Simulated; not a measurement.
# Where V_Ca-I_O puts its levels in the gap of CaO (Fm-3m), part 2 of 2

Charge states of V_Ca-I_O in CaO (Fm-3m), set against the band edges. Model: a cell of 54 host atoms with 1 site emptied and I put on another atom's site.

Place-levels on r2SCAN runs: charge-transition levels and formation energies with image-charge correction and potential alignment at the atomic sites; PAW set soft_1.

So far. Step 3 (place-levels, r2SCAN): Under r2SCAN the gap is 4.20 eV, (+1/0) 0.96, (0/−1) 0.76, (−1/−2) 4.24 (outside the gap) (with band filling) eV; the steps are inverted, so the lowest state changes at (+1/−1) 0.86 eV.

## 4. Levels against the band edges, PBEsol

Level of this step: place-levels on PBEsol runs: charge-transition levels and formation energies with image-charge correction and potential alignment at the atomic sites; PAW set soft_1.

PBEsol on the same structure is run to see how far the result rests on the functional, though not on the errors that semilocal functionals share; the sampling changes too, to one point at (¼, ¼, ¼), so differences hold both changes.

File qm2_M1.pbesol/input.yaml:

```yaml
crystal:
  checkpoint: "../qm2_M1.relax.run"
  host: checkpoint
total_charge: -2
basis:
  ecutwfc: 420
  xc_grid: 2
hamiltonian:
  xc: pbesol
  pseudopotentials: { kind: paw, paw: { folder: soft_1 }, xc_functional: pbe }
kpoints:
  mp_grid: { grid: [1, 1, 1], shift: [0.25, 0.25, 0.25] }
magnetization:
  spin_polarized: true
  initial_magnetization: 1
  spin_locking: { lock_magnetization: hard }
scf:
  occupations: { method: fermi_dirac, width: 0.01 }
  max_iter: 80
output:
  forces: true
  eigenvalues: true
  charged_corrections:
    epsilon: 3.85
    static_epsilon: 16.67
    defect_position: [0.583333, 0.583333, 0.416667]
checkpoint:
  write: "../qm2_M1.pbesol.run"
  compress: false
  write_wavefunctions: false
  write_every: 100000
```

It took 45 s on 4 threads of Arm Neoverse V1, shared host; peak memory 2.2 GiB; 2.9 min of CPU time.

File levels.pbesol.yaml:

```yaml
host:
  run: host.pbesol.run
states: [qm2_M1.pbesol.run, qm1.pbesol.run, qm1_M2.pbesol.run, q0_M1.pbesol.run, qp1.pbesol.run, qp1_M2.pbesol.run]
geometry_from:
  qm2_M1.pbesol.run: qm2_M1.relax.run
  qm1.pbesol.run: qm1.relax.run
  qm1_M2.pbesol.run: qm1_M2.relax.run
  q0_M1.pbesol.run: q0_M1.relax.run
  qp1.pbesol.run: qp1.relax_smeared.run
  qp1_M2.pbesol.run: qp1_M2.relax.run
chemical_potentials:
  Ca:
    energy: -1793.732186
    dataset: <sha256 of the dataset>
  O:
    energy: -558.291301
    dataset: <sha256 of the dataset>
  I:
    energy: -7432.38568
    dataset: "<sha256 of the dataset>"
```

Launch:

```bash
$ dft place-levels levels.pbesol.yaml -- --threads 4 --pin off --max-ram 15073MiB
```

Numbers of over 12 decimals in the logs are rounded to 6 here.

What it wrote:

```text
[...]
formation energy of charge +1: +9.262 eV with the Fermi level at the valence edge
formation energy of charge 0: +10.168 eV with the Fermi level at the valence edge
formation energy of charge -1: +10.844 eV with the Fermi level at the valence edge
formation energy of charge -2: +14.426 eV with the Fermi level at the valence edge
  edges by pbesol, gap 3.535 eV; the host is sampled to repeats of 10.17 Å
[... the lines on each state left out ...]
```

Elapsed: 0.29 s, on 4 threads.

Under PBEsol the gap is 3.53 eV, (+1/0) 0.91, (0/−1) 0.68, (−1/−2) 3.58 (outside the gap) (with band filling) eV; the steps are inverted, so the lowest state changes at (+1/−1) 0.79 eV; the stage before (r2SCAN, at other k-points) gave a gap of 4.20 eV and levels within 0.66 eV of these.

## 5. A changed set-up

In this try the input is made faulty on purpose, to show what that does.

A choice is tested by changing it alone.

levels.try0.yaml is levels.point.yaml with these lines changed:

```diff
-epsilon: 3.85
-static_epsilon: 16.67
+epsilon: 1.0001
+static_epsilon: 1.0001
```

Launch:

```bash
$ dft place-levels levels.try0.yaml -- --threads 4 --pin off --max-ram 15073MiB
```

What it wrote:

```text
(+1/0) 0.445 eV beneath the valence edge, in the valence band
(0/-1) 2.167 eV above the valence edge, 2.031 eV under the conduction edge
[...]
formation energy of charge +1: +11.544 eV with the Fermi level at the valence edge
formation energy of charge 0: +11.099 eV with the Fermi level at the valence edge
formation energy of charge -1: +13.266 eV with the Fermi level at the valence edge
formation energy of charge -2: +17.504 eV with the Fermi level at the valence edge
vertical -2 to 0: no energy, since no alignment is typed
vertical -1 to 0: no energy, since no alignment is typed
vertical -1 to 0: no energy, since no alignment is typed
vertical +1 to 0: no energy, since no alignment is typed
vertical +1 to 0: no energy, since no alignment is typed
  edges by r2scan, gap 4.197 eV; the host is sampled to repeats of 20.35 Å
[... the lines on each state left out ...]
```

The job ended after 0.66 s (4 threads of Arm Neoverse V1, shared host).

The change: no screening of the image charge.

Levels in eV above the valence top; the changed ones are not the defect's:

```tsv
	gap (eV)	(+1/0)	(0/−1)	(−1/−2)
changed	4.20	-0.45	2.17	4.24
as set up	4.20	0.96	0.76	4.24
```

The largest shift is 1.41 eV, band-filling terms included.

## 6. Side by side

Levels between neighbouring charges, in eV above each run's own valence top:

```tsv
	gap (eV)	(+1/0)	(0/−1)	(−1/−2)	CPU time a state at this stage (restarts are quicker than cold starts)
r2SCAN, 2×2×2 shifted mesh	4.20	0.96	0.76	4.24	13 min
PBEsol on r2SCAN structures, (¼, ¼, ¼)	3.53	0.91	0.68	3.58	2.5 min
```

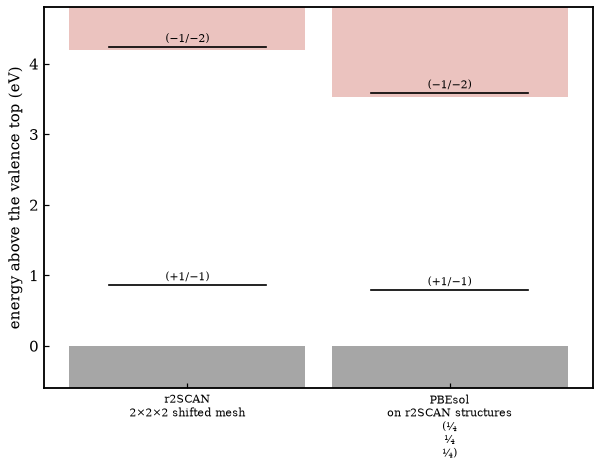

Levels between stable charges at each rung, each against its own band edges (shaded).

## 7. Results

| Item | Value |
| --- | --- |
| gap of the host | 4.20 eV (r2SCAN) |
| level (plus 1/0) | 0.96 eV above the valence top, not a change between lowest states |
| level (0/minus 1) | 0.76 eV above the valence top, not a change between lowest states |
| level (minus 1/minus 2) | 4.24 eV above the valence top, past the conduction bottom (4.69 eV above the valence top without the band-filling term) |
| level (plus 1/minus 1) | 0.86 eV above the valence top |
| lowest of the charges placed, just above the valence top (0.02 eV) | +1 |
| lowest of the charges placed, just below the conduction bottom (0.02 eV) | −1 |
| lowest formation energy at mid-gap of the charges run, Ca-rich | 3.33 eV |
| lowest formation energy at mid-gap of the charges run, O-rich | 3.33 eV |

What this shows: Of the charges placed (−2, −1, 0 and +1), the lowest changes at 0.86 eV (+1/−1) above the valence top, in a gap of 4.20 eV. (+1/−1) passes over charge 0, which lies 0.10 eV above the two there; a lower structure or spin state of it, if missed, would change that. Charges above +1 were not placed, so these runs say nothing of levels that involve them. States placed: +1 at 2 μB and 0 μB; 0 at 1 μB; −1 at 0 μB and 2 μB; −2 at 1 μB. Other spin states or structures, where not listed, weren't placed. The program finds carriers beyond a band edge of the host and adds a band-filling term at charge −2 (-0.45 eV); steps to such a charge show no bound level, and a defect level inside a band would be read the same way. I is taken at its element; compounds, which aren't counted here, bound the chemical potentials and would shift these formation energies. The program doubts the alignment of potentials for at least one state, a sign that the cell is small. Limits: r2SCAN makes the gap too small and tends to spread out bound carriers; where a gas molecule sets a chemical potential or the host's formation energy, its binding is uncorrected; spin–orbit coupling, which can matter with heavy atoms, is left out; force components of up to 0.11 eV/Å remain in a run at the final settings.

[Logs are printed without paths, hosts, clocks, repeated set-up lines and the standing remarks that a program may print on its own settings, such as how far it seeks lower states.]

[Hosts, paths, dates, database ids (printed as entryN), source tags and the programs' standing remarks are cut or masked in the printed files.]

[Where a table of states has a column of steps, it counts the stored structures, which are thinned; the runs took as many ionic steps or more.]

[A defect's name tells the site on which it was built; relaxed atoms can leave that site.]

[For some hosts the program warned that the k-mesh of the response run may be too coarse for force constants and the static dielectric constant; such warnings are not shown here.]
